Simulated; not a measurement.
**GeH₂O (singlet): wave-function methods side by side at distance Ge1–O2 = 3.260 Å, cc-pVDZ**

Aim: climb from Hartree-Fock through coupled cluster and multireference methods for GeH₂O (singlet) at one geometry and basis, and see what each rung misses.

Computed with an electronic-structure code, Gaussian basis. Level: cc-pVDZ, core rule «outside noble gas», up to 15 orbitals frozen.

Plan: UHF; CCSD(T) on RHF; CCSD(T) on UHF; BCCD(T) on RHF; CISD; CCSDT(Q) on RHF; CCSDT(Q) on UHF; CCSDTQ on RHF; CASSCF and MRCISD+Q, 2 electrons in 2 orbitals; CASSCF and NEVPT2, 2 electrons in 2 orbitals; CASSCF and MRCISD+Q, 12 electrons in 10 orbitals; CASSCF and NEVPT4(SD), 12 electrons in 10 orbitals; CASSCF and NEVPT2, 12 electrons in 10 orbitals.

12 further runs of the same task are left out: 12 for a known fault of the program. Runs told in other sessions of the task aren't counted.

### 1 The system

The geometry derives from a PBE0/def2-TZVP stationary point (not a proven minimum). One bond is set to the value named and the two fragments are kept rigid. No spin-orbit coupling is included. The filled d shell of Ge may be among the frozen orbitals whatever the setting's name suggests.

4 atoms, charge 0, spin multiplicity 1.

Atoms are counted from 1 here; the program's logs count them from 0.

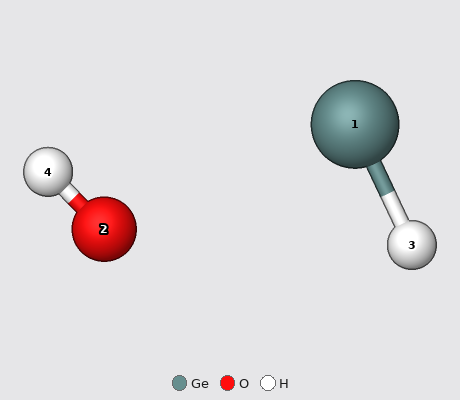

The geometry (germanium teal, oxygen red, hydrogen white); atoms are numbered from 1 in the order of the file.

In the tables R marks a restricted determinant and U an unrestricted one; 'valence' is the active space of 12 electrons in 10 orbitals; 'pair' is the active space of 2 electrons in 2 orbitals; energies count from the table's Hartree-Fock row.

### 2 UHF

in.yaml reads:

```yaml
crystal:
  periodic: [false, false, false]
  atoms:
    - {symbol: Ge, position_ang: [0.000000, -0.075359, 0.610197]}
    - {symbol: O, position_ang: [0.000000, 0.283030, -2.630044]}
    - {symbol: H, position_ang: [0.000000, 1.505568, 0.850611]}
    - {symbol: H, position_ang: [0.000000, -0.567270, -3.078476]}
basis:
  gaussian: {orbitals: cc-pVDZ}
magnetization: {spin_polarized: true, initial_magnetization: 0}
hamiltonian: {xc: hf}
output: {orbitals: {seedname: orbitals}}
```

Launch:

```console
> dft run in.yaml --threads 1 --pin off --events-out ev --progress --plain --max-ram 4096MiB --backend cpu
```

Log:

```text
Functional definition: HF
  name "HF"
  cite "Fock, Z. Phys. 61, 126 (1930) doi:10.1007/BF01340294"
  parent pbe
  exchange = exact_x
  correlation = 0
549 factors; integrals over basis functions are off by at most 1.1e-3 eV
mean field evaluation 1: about -58530.7001 eV, gradient 3.4e1 eV
mean field evaluation 2: about -58530.7106 eV, gradient 3.4e1 eV
mean field evaluation 4: about -58534.5076 eV, gradient 1.5e1 eV
mean field evaluation 8: about -58536.2439 eV, gradient 4.7e-1 eV
mean field evaluation 16: about -58536.6698 eV, gradient 2.7e0 eV
mean field evaluation 32: about -58538.7352 eV, gradient 9.4e-2 eV
mean field evaluation 64: about -58538.8358 eV, gradient 1.8e0 eV
mean field evaluation 96: about -58538.8198 eV, gradient 9.1e-2 eV
mean field evaluation 128: about -58538.7943 eV, gradient 2.8e-1 eV
mean field evaluation 160: about -58538.6162 eV, gradient 1.5e0 eV
mean field evaluation 192: about -58538.4251 eV, gradient 7.6e0 eV
mean field evaluation 224: about -58536.2345 eV, gradient 9.4e-1 eV
mean field evaluation 256: about -58530.2172 eV, gradient 1.4e1 eV
mean field evaluation 288: about -58536.2066 eV, gradient 6.3e-1 eV
mean field evaluation 320: about -58534.9644 eV, gradient 9.4e-1 eV
mean field evaluation 352: about -58538.7459 eV, gradient 8.5e-3 eV
mean field evaluation 384: about -58525.6963 eV, gradient 2.1e1 eV
mean field evaluation 416: about -58529.2343 eV, gradient 1.2e1 eV
mean field -58538.85692366 eV, -2151.2633128823 hartree, gradient 2.6e-6 eV, S^2 1.014400; 9 other end points of the search recorded, 0 dependent functions left out
reference -58538.85692366 eV, -2151.2633128823 hartree; 21, 21 occupied and 30, 30 virtual orbitals, 549 factors
Total energy: -58538.85692366 eV, -2151.2633128823 hartree
```

Wall time 6.5 s (1 thread of AMD EPYC 7R13, shared host).

From the report: ⟨S²⟩ of the determinant 1.014 (pure singlet: 0.00). The determinant of HF (⟨S²⟩ 1.01) is far from a pure spin state, so its energy mixes those of several spin states; that is harmless only where they are near-degenerate.

The unrestricted solution breaks the spin symmetry, so the restricted determinant is unstable here.

### 3 CCSD(T) on RHF

in.yaml: that of step 2 with these lines changed.

```diff
@@ -9,4 +9,3 @@
   gaussian: {orbitals: cc-pVDZ}
-magnetization: {spin_polarized: true, initial_magnetization: 0}
-hamiltonian: {xc: hf}
-output: {orbitals: {seedname: orbitals}}
+magnetization: {spin_polarized: false}
+correlation: {method: ccsd_t, electrons: outside_noble_gas}
```

Launched as before.

Log, shortened:

```text
Functional definition: HF
  name "HF"
  cite "Fock, Z. Phys. 61, 126 (1930) doi:10.1007/BF01340294"
  parent pbe
[...]
549 factors; integrals over basis functions are off by at most 1.1e-3 eV
[...]
mean field -58536.25292368 eV, -2151.1676176481 hartree, gradient 2.8e-6 eV, S^2 0.000000; 0 other end points of the search recorded, 0 dependent functions left out; unrestricted orbitals would lower it
[...]
unrestricted determinant -58538.85692366 eV, -2151.2633128822 hartree, S^2 1.0144
15 core orbitals not correlated: weight in the atoms' cores, before any rotation towards them, 1.000 or more for the frozen orbitals, at most 0.000 for the correlated occupied ones
reference -58536.25292368 eV, -2151.1676176481 hartree; 6, 6 occupied and 30, 30 virtual orbitals, 549 factors
second order -8.09904834 eV of doubles, -0.00000000 eV of singles
cycle   1  -7.97057243 eV  change   -3.9e-1 eV  update   1.8e-1
[...]
cycle  21  -8.94507385 eV  change    4.1e-6 eV  update   1.7e-6
perturbative correction -0.76040531 eV, -0.0279443798 hartree
WARN: these amplitudes may be one of several solutions (largest doubles amplitude 0.42, level shift 1.96 eV)
Total energy: -58545.95840284 eV, -2151.5242874285 hartree
```

Wall time 8 s (1 thread of AMD EPYC 7R13, shared host).

From the report: correlation -9.7055 eV; T1 0.078; largest double amplitude 0.42. The report flags that the cluster equations may have other roots.

### 4 CCSD(T) on UHF

in.yaml: that of step 3 with these lines changed.

```diff
@@ -9,3 +9,3 @@
   gaussian: {orbitals: cc-pVDZ}
-magnetization: {spin_polarized: false}
+magnetization: {spin_polarized: true, initial_magnetization: 0}
 correlation: {method: ccsd_t, electrons: outside_noble_gas}
```

Launched as before.

Log, shortened:

```text
Functional definition: HF
  name "HF"
  cite "Fock, Z. Phys. 61, 126 (1930) doi:10.1007/BF01340294"
  parent pbe
[...]
549 factors; integrals over basis functions are off by at most 1.1e-3 eV
[...]
mean field -58538.85692366 eV, -2151.2633128823 hartree, gradient 3.2e-6 eV, S^2 1.014400; 28 other end points of the search recorded, 0 dependent functions left out
determinant -58538.85692366 eV, -2151.2633128823 hartree, with singles and doubles -58545.58448622 eV, -2151.5105462463 hartree
determinant -58538.74591516 eV, -2151.2592333951 hartree, with singles and doubles -58545.45928019 eV, -2151.5059450093 hartree
determinant -58538.72034024 eV, -2151.2582935342 hartree, with singles and doubles -58545.52586986 eV, -2151.5083921345 hartree
determinant -58538.53779065 eV, -2151.2515849605 hartree, with singles and doubles -58545.27221497 eV, -2151.4990704892 hartree
[...]
determinant -58538.85692366 eV, -2151.2633128823 hartree, with singles and doubles -58545.58921796 eV, -2151.5107201344 hartree
determinant -58538.74591516 eV, -2151.2592333951 hartree, with singles and doubles -58545.45976492 eV, -2151.5059628231 hartree
determinant -58538.72034024 eV, -2151.2582935342 hartree, with singles and doubles -58545.54552989 eV, -2151.5091146274 hartree
determinant -58538.53779065 eV, -2151.2515849605 hartree, with singles and doubles -58545.27247346 eV, -2151.4990799888 hartree
15 core orbitals not correlated: weight in the atoms' cores, before any rotation towards them, 1.000 or more for the frozen orbitals, at most 0.000 for the correlated occupied ones
reference -58538.85692366 eV, -2151.2633128823 hartree; 6, 6 occupied and 30, 30 virtual orbitals, 549 factors
second order -5.74660050 eV of doubles, -0.00000000 eV of singles
cycle   1  -6.73229153 eV  change    2.8e-6 eV  update   4.2e-6
perturbative correction -0.09677216 eV, -0.0035563114 hartree
Total energy: -58545.68598736 eV, -2151.5142763441 hartree
```

It took 26 s on 1 thread of AMD EPYC 7R13, shared host.

From the report: ⟨S²⟩ of the determinant 1.014 (pure singlet: 0.00); correlation -6.8291 eV; T1 0.016; largest double amplitude 0.07. The determinant of CCSD(T) (⟨S²⟩ 1.01) is far from a pure spin state, so its energy mixes those of several spin states; high orders of coupled cluster remove much of that, low ones don't.

### 5 BCCD(T) on RHF

in.yaml: that of step 4 with these lines changed.

```diff
@@ -9,3 +9,3 @@
   gaussian: {orbitals: cc-pVDZ}
-magnetization: {spin_polarized: true, initial_magnetization: 0}
-correlation: {method: ccsd_t, electrons: outside_noble_gas}
+magnetization: {spin_polarized: false}
+correlation: {method: bccd_t, electrons: outside_noble_gas}
```

Launched as before.

Log, shortened:

```text
Functional definition: HF
  name "HF"
  cite "Fock, Z. Phys. 61, 126 (1930) doi:10.1007/BF01340294"
  parent pbe
[...]
549 factors; integrals over basis functions are off by at most 1.1e-3 eV
[...]
mean field -58536.25292368 eV, -2151.1676176481 hartree, gradient 2.8e-6 eV, S^2 0.000000; 0 other end points of the search recorded, 0 dependent functions left out; unrestricted orbitals would lower it
[...]
unrestricted determinant -58538.85692366 eV, -2151.2633128822 hartree, S^2 1.0144
15 core orbitals not correlated: weight in the atoms' cores, before any rotation towards them, 1.000 or more for the frozen orbitals, at most 0.000 for the correlated occupied ones
reference -58536.25292368 eV, -2151.1676176481 hartree; 6, 6 occupied and 30, 30 virtual orbitals, 549 factors
second order -8.09904834 eV of doubles, -0.00000000 eV of singles
cycle   1  -7.98494682 eV  change   -4.0e-1 eV  update   1.8e-1
[...]
cycle  41  -8.93721251 eV  change    1.9e-7 eV  update   5.5e-6
perturbative correction -0.56918548 eV, -0.0209171806 hartree
WARN: these amplitudes may be one of several solutions (largest doubles amplitude 0.40, level shift 2.77 eV)
Total energy: -58545.75932167 eV, -2151.5169713304 hartree
```

Wall time 9 s (1 thread of AMD EPYC 7R13, shared host).

From the report: correlation -9.5064 eV; largest double amplitude 0.40. The report flags that the cluster equations may have other roots.

### 6 CISD

in.yaml: that of step 5 with these lines changed.

```diff
@@ -9,3 +9,2 @@
   gaussian: {orbitals: cc-pVDZ}
-magnetization: {spin_polarized: false}
-correlation: {method: bccd_t, electrons: outside_noble_gas}
+correlation: {active_space: {ras: {orbitals: [6, 0, 30], electrons: 12, max_holes: 2, max_particles: 2}, fixed_orbitals: true}}
```

The command is unchanged.

Log:

```text
Functional definition: HF
  name "HF"
  cite "Fock, Z. Phys. 61, 126 (1930) doi:10.1007/BF01340294"
  parent pbe
  exchange = exact_x
  correlation = 0
549 factors; integrals over basis functions are off by at most 1.1e-3 eV
mean field evaluation 1: about -58530.7001 eV, gradient 4.7e1 eV
mean field evaluation 2: about -58530.7106 eV, gradient 4.7e1 eV
mean field evaluation 4: about -58534.5076 eV, gradient 2.1e1 eV
mean field evaluation 8: about -58536.2439 eV, gradient 6.6e-1 eV
mean field evaluation 16: about -58536.2529 eV, gradient 2.9e-6 eV
mean field -58536.25292368 eV, -2151.1676176481 hartree, gradient 2.8e-6 eV, S^2 0.000000; 0 other end points of the search recorded, 0 dependent functions left out
reference -58536.25292368 eV, -2151.1676176481 hartree; 21, 21 occupied and 30, 30 virtual orbitals, 549 factors
state -58544.07373040 eV, -2151.4550269936 hartree
Total energy: -58544.07373040 eV, -2151.4550269936 hartree
```

Run time: 0.96 s. Hardware: 1 thread of AMD EPYC 7R13, shared host.

From the report: 24,391 determinants.

### 7 CCSDT(Q) on RHF

in.yaml: that of step 6 with these lines changed.

```diff
@@ -9,2 +9,3 @@
   gaussian: {orbitals: cc-pVDZ}
-correlation: {active_space: {ras: {orbitals: [6, 0, 30], electrons: 12, max_holes: 2, max_particles: 2}, fixed_orbitals: true}}
+magnetization: {spin_polarized: false}
+correlation: {method: ccsdt_q, electrons: outside_noble_gas}
```

Same command.

Log, shortened:

```text
Functional definition: HF
  name "HF"
  cite "Fock, Z. Phys. 61, 126 (1930) doi:10.1007/BF01340294"
  parent pbe
[...]
922 factors; integrals over basis functions are off by at most 1.5e-7 eV
[...]
mean field -58536.25296286 eV, -2151.1676190877 hartree, gradient 2.3e-6 eV, S^2 0.000000; 0 other end points of the search recorded, 0 dependent functions left out; unrestricted orbitals would lower it
[...]
unrestricted determinant -58538.85699873 eV, -2151.2633156411 hartree, S^2 1.0144
15 core orbitals not correlated: weight in the atoms' cores, before any rotation towards them, 1.000 or more for the frozen orbitals, at most 0.000 for the correlated occupied ones
reference -58536.25296286 eV, -2151.1676190877 hartree; 6, 6 occupied and 30, 30 virtual orbitals, 922 factors
second order -8.09911368 eV of doubles, -0.00000000 eV of singles
cycle   1  -7.97058682 eV  change   -3.8e-1 eV  update   1.9e-1
[...]
cycle  70  -9.54651544 eV  change   -2.8e-7 eV  update   1.8e-7
perturbative correction -0.34248159 eV, -0.0125859663 hartree
WARN: these amplitudes may be one of several solutions (largest doubles amplitude 0.56, level shift 7.82 eV)
Total energy: -58546.14195988 eV, -2151.5310330254 hartree
```

Run time: 27 s. Hardware: 1 thread of AMD EPYC 7R13, shared host; peak memory 0.25 GiB.

From the report: correlation -9.8890 eV; T1 0.097; largest double amplitude 0.56. The report flags that the cluster equations may have other roots.

### 8 CCSDT(Q) on UHF

in.yaml: that of step 7 with these lines changed.

```diff
@@ -9,3 +9,3 @@
   gaussian: {orbitals: cc-pVDZ}
-magnetization: {spin_polarized: false}
+magnetization: {spin_polarized: true, initial_magnetization: 0}
 correlation: {method: ccsdt_q, electrons: outside_noble_gas}
```

The command is unchanged.

Log, shortened:

```text
Functional definition: HF
  name "HF"
  cite "Fock, Z. Phys. 61, 126 (1930) doi:10.1007/BF01340294"
  parent pbe
[...]
922 factors; integrals over basis functions are off by at most 1.5e-7 eV
[...]
mean field -58538.85699873 eV, -2151.2633156411 hartree, gradient 3.6e-6 eV, S^2 1.014400; 28 other end points of the search recorded, 0 dependent functions left out
determinant -58538.85699873 eV, -2151.2633156411 hartree, with singles and doubles -58545.58457651 eV, -2151.5105495642 hartree
determinant -58538.74600496 eV, -2151.2592366952 hartree, with singles and doubles -58545.45938334 eV, -2151.5059488000 hartree
determinant -58538.72040894 eV, -2151.2582960586 hartree, with singles and doubles -58545.52594467 eV, -2151.5083948839 hartree
determinant -58538.53788586 eV, -2151.2515884591 hartree, with singles and doubles -58545.27232168 eV, -2151.4990744110 hartree
[...]
determinant -58538.74600496 eV, -2151.2592366952 hartree, with singles and doubles -58545.45986813 eV, -2151.5059666158 hartree
determinant -58538.72040894 eV, -2151.2582960586 hartree, with singles and doubles -58545.54560406 eV, -2151.5091173530 hartree
determinant -58538.53788586 eV, -2151.2515884591 hartree, with singles and doubles -58545.27258040 eV, -2151.4990839186 hartree
15 core orbitals not correlated: weight in the atoms' cores, before any rotation towards them, 1.000 or more for the frozen orbitals, at most 0.000 for the correlated occupied ones
reference -58538.85699873 eV, -2151.2633156411 hartree; 6, 6 occupied and 30, 30 virtual orbitals, 922 factors
second order -5.74663548 eV of doubles, -0.00000000 eV of singles
cycle   1  -6.42687914 eV  change   -6.8e-1 eV  update   7.0e-2
[...]
cycle  80  -6.96590275 eV  change    7.7e-7 eV  update   4.4e-7
perturbative correction -0.17013497 eV, -0.0062523449 hartree
WARN: these amplitudes may be one of several solutions (largest doubles amplitude 0.65, level shift 0.00 eV)
Total energy: -58545.99303646 eV, -2151.5255601904 hartree
```

Wall time 74 s (1 thread of AMD EPYC 7R13, shared host); peak memory 0.39 GiB.

From the report: ⟨S²⟩ of the determinant 1.014 (pure singlet: 0.00); correlation -7.1360 eV; T1 0.108; largest double amplitude 0.65. The determinant of CCSDT(Q) (⟨S²⟩ 1.01) is far from a pure spin state, so its energy mixes those of several spin states; high orders of coupled cluster remove much of that, low ones don't. The report flags that the cluster equations may have other roots.

### 9 CCSDTQ on RHF

in.yaml: that of step 8 with these lines changed.

```diff
@@ -9,3 +9,3 @@
   gaussian: {orbitals: cc-pVDZ}
-magnetization: {spin_polarized: true, initial_magnetization: 0}
-correlation: {method: ccsdt_q, electrons: outside_noble_gas}
+magnetization: {spin_polarized: false}
+correlation: {method: ccsdtq, electrons: outside_noble_gas}
```

Launch:

```console
> dft run in.yaml --threads 2 --pin off --events-out ev --progress --plain --max-ram 24576MiB --backend cuda --devices 0, --max-vram 18GiB
```

Log, shortened:

```text
Functional definition: HF
  name "HF"
  cite "Fock, Z. Phys. 61, 126 (1930) doi:10.1007/BF01340294"
  parent pbe
[...]
922 factors; integrals over basis functions are off by at most 1.5e-7 eV
[...]
mean field -58536.25296286 eV, -2151.1676190877 hartree, gradient 2.3e-6 eV, S^2 0.000000; 0 other end points of the search recorded, 0 dependent functions left out; unrestricted orbitals would lower it
[...]
unrestricted determinant -58538.85699873 eV, -2151.2633156411 hartree, S^2 1.0144
15 core orbitals not correlated: weight in the atoms' cores, before any rotation towards them, 1.000 or more for the frozen orbitals, at most 0.000 for the correlated occupied ones
reference -58536.25296286 eV, -2151.1676190877 hartree; 6, 6 occupied and 30, 30 virtual orbitals, 922 factors
second order -8.09911368 eV of doubles, -0.00000000 eV of singles
cycle   1  -7.97058683 eV  change   -3.8e-1 eV  update   1.9e-1
[...]
cycle 105  -9.66729592 eV  change    1.9e-7 eV  update   2.7e-7
WARN: these amplitudes may be one of several solutions (largest doubles amplitude 0.51, level shift 11.06 eV)
Total energy: -58545.92025878 eV, -2151.5228856600 hartree
```

Run time: 57 s. Hardware: 1 × H100 (card shared with other runs) with 2 threads of AMD EPYC 7R13, shared host; peak host memory 0.8 GiB.

From the report: correlation -9.6673 eV; T1 0.130; largest double amplitude 0.51. The report flags that the cluster equations may have other roots.

### 10 CASSCF and MRCISD+Q, 2 electrons in 2 orbitals

in.yaml: that of step 9 with these lines changed.

```diff
@@ -9,3 +9,2 @@
   gaussian: {orbitals: cc-pVDZ}
-magnetization: {spin_polarized: false}
-correlation: {method: ccsdtq, electrons: outside_noble_gas}
+correlation: {method: fic_mrcisd_q, electrons: outside_noble_gas, active_space: {window: {electrons: 2, orbitals: 2}}}
```

Launch:

```console
> dft run in.yaml --threads 1 --pin off --events-out ev --progress --plain --max-ram 4096MiB --backend cpu
```

Log, shortened:

```text
Functional definition: HF
  name "HF"
  cite "Fock, Z. Phys. 61, 126 (1930) doi:10.1007/BF01340294"
  parent pbe
[...]
549 factors; integrals over basis functions are off by at most 1.1e-3 eV
[...]
mean field -58536.25292368 eV, -2151.1676176481 hartree, gradient 2.8e-6 eV, S^2 0.000000; 0 other end points of the search recorded, 0 dependent functions left out; unrestricted orbitals would lower it
reference -58536.25292368 eV, -2151.1676176481 hartree; 21, 21 occupied and 30, 30 virtual orbitals, 549 factors
state -58538.70390471 eV, -2151.2576895394 hartree
contracted CI cycle   1: correlation 0.00000000 eV, 0.0000000000 hartree, residual 2.53e1 eV
contracted CI cycle   2: correlation -6.30888185 eV, -0.2318471315 hartree, residual 3.10e0 eV
contracted CI cycle   3: correlation -6.43998160 eV, -0.2366649585 hartree, residual 8.54e-1 eV
[...]
contracted CI cycle   8: correlation -7.50497588 eV, -0.2758027764 hartree, residual 4.15e-2 eV
contracted CI cycle   9: correlation -7.50502121 eV, -0.2758044425 hartree, residual 2.52e-2 eV
contracted CI cycle  10: correlation -7.50504070 eV, -0.2758051587 hartree, residual 1.54e-2 eV
contracted CI cycle  11: correlation -7.50504639 eV, -0.2758053678 hartree, residual 7.56e-3 eV
contracted CI cycle  12: correlation -7.50504747 eV, -0.2758054075 hartree, residual 3.19e-3 eV
contracted CI cycle  13: correlation -7.50504767 eV, -0.2758054148 hartree, residual 1.41e-3 eV
contracted CI cycle  14: correlation -7.50504771 eV, -0.2758054163 hartree, residual 6.40e-4 eV
contracted CI cycle  15: correlation -7.50504772 eV, -0.2758054166 hartree, residual 2.74e-4 eV
state -58536.70189627 eV, -2151.1841170863 hartree; corrected -58545.41035382 eV, -2151.5041469986 hartree
state -58538.70390471 eV, -2151.2576895394 hartree; corrected -58545.76790181 eV, -2151.5172866447 hartree
Total energy: -58545.76790181 eV, -2151.5172866447 hartree
```

Run time: 2.5 s. Hardware: 1 thread of AMD EPYC 7R13, shared host.

From the report: 4 determinants; active occupations 1.42, 0.58.

### 11 CASSCF and NEVPT2, 2 electrons in 2 orbitals

in.yaml: that of step 10 with these lines changed.

```diff
@@ -9,2 +9,2 @@
   gaussian: {orbitals: cc-pVDZ}
-correlation: {method: fic_mrcisd_q, electrons: outside_noble_gas, active_space: {window: {electrons: 2, orbitals: 2}}}
+correlation: {method: sc_nevpt2, electrons: outside_noble_gas, active_space: {window: {electrons: 2, orbitals: 2}}}
```

The command is unchanged.

Log, shortened:

```text
Functional definition: HF
  name "HF"
  cite "Fock, Z. Phys. 61, 126 (1930) doi:10.1007/BF01340294"
  parent pbe
[...]
549 factors; integrals over basis functions are off by at most 1.1e-3 eV
[...]
mean field -58536.25292368 eV, -2151.1676176481 hartree, gradient 2.8e-6 eV, S^2 0.000000; 0 other end points of the search recorded, 0 dependent functions left out; unrestricted orbitals would lower it
reference -58536.25292368 eV, -2151.1676176481 hartree; 21, 21 occupied and 30, 30 virtual orbitals, 549 factors
state -58538.70390471 eV, -2151.2576895394 hartree
state -58538.70390471 eV, -2151.2576895394 hartree; corrected -58544.77360716 eV, -2151.4807469903 hartree
state -58536.70189627 eV, -2151.1841170863 hartree
state -58536.70189627 eV, -2151.1841170863 hartree; corrected -58544.34817207 eV, -2151.4651125393 hartree
state -58538.70390471 eV, -2151.2576895394 hartree; corrected -58544.77360716 eV, -2151.4807469903 hartree
Total energy: -58544.77360716 eV, -2151.4807469903 hartree
```

Wall time 2.2 s (1 thread of AMD EPYC 7R13, shared host).

From the report: 4 determinants; active occupations 1.42, 0.58.

[end of part 1 of 2]
